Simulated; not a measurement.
SiH₂Cl₂: single-point calculation

SiH₂Cl₂, computed with RKS B3LYP-D4/def2-TZVPP.

The geometry comes from this level: PBE0-D4/def2-TZVP.

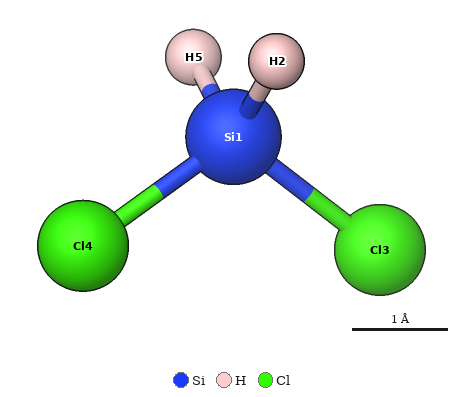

**Figure 1.** The input geometry (ball-and-stick view, seen at a tilt; atoms are numbered from 1 in the order of the input).

**The input**
```yaml
crystal:
  periodic: [false, false, false]
  atoms:
    - {symbol: Si, position_ang: [-0.362811, -0.534775, -0.528891]}
    - {symbol: H, position_ang: [1.055236, -0.721918, -0.890953]}
    - {symbol: Cl, position_ang: [-1.444321, -2.064574, -1.336868]}
    - {symbol: Cl, position_ang: [-0.520387, -0.562090, 1.505129]}
    - {symbol: H, position_ang: [-0.914631, 0.740927, -1.023915]}
basis:
  gaussian: {orbitals: def2-TZVPP}
hamiltonian: {xc: {name: B3LYP}, dispersion: d4}
```

Machine: 4 threads of Arm Neoverse V2, 23 GiB of memory available, shared host.

Command:
```bash
dft run in.yaml --threads 4 --pin off --events-out ev --progress --plain --max-ram 9574MiB
```

**What the program printed**
```
Functional definition: B3LYP
  name "B3LYP"
  cite "Stephens, Devlin, Chabalowski & Frisch, J. Phys. Chem. 98, 11623 (1994) doi:10.1021/j100096a001"
  cite "Becke, Phys. Rev. A 38, 3098 (1988) doi:10.1103/PhysRevA.38.3098"
  cite "Lee, Yang & Parr, Phys. Rev. B 37, 785 (1988) doi:10.1103/PhysRevB.37.785"
  cite "Vosko, Wilk & Nusair, Can. J. Phys. 58, 1200 (1980) doi:10.1139/p80-159"
  parameter a0 = 0.2
  parameter ax = 0.72
  parameter ac = 0.81
  exchange = (1 - a0 - ax)*slater_x + ax*b88_x + a0*exact_x
  correlation = (1 - ac)*vwn_rpa_c + ac*lyp_c
1035 factors; their error is unknown
mean field evaluation 1: about -32960.0441 eV, gradient 1.5e1 eV
mean field evaluation 2: about -32960.3486 eV, gradient 1.2e1 eV
mean field evaluation 4: about -32960.5816 eV, gradient 3.9e-1 eV
mean field evaluation 8: about -32960.6380 eV, gradient 1.1e-1 eV
mean field evaluation 16: about -32960.6380 eV, gradient 2.0e-5 eV
mean field -32960.63798919 eV, -1211.2811045800 hartree, gradient 2.0e-5 eV, S^2 0.000000; 0 other end points of the search recorded, 0 dependent functions left out
reference -32960.63823741 eV, -1211.2811137019 hartree; 25, 25 occupied and 129, 129 virtual orbitals, 1035 factors
Total energy: -32960.84041683 eV, -1211.2885436583 hartree
```

**Results in brief**

| quantity | value |
| --- | --- |
| outcome | converged |
| total energy | −32960.8404 eV |
| mean-field energy | −32960.6382 eV |
| dispersion energy | −0.2022 eV |
| SCF solution under orbital rotations | stable |
| wall time | 1.2 s (CPU time 4.3 s) |
| peak memory | 0.44 GiB |
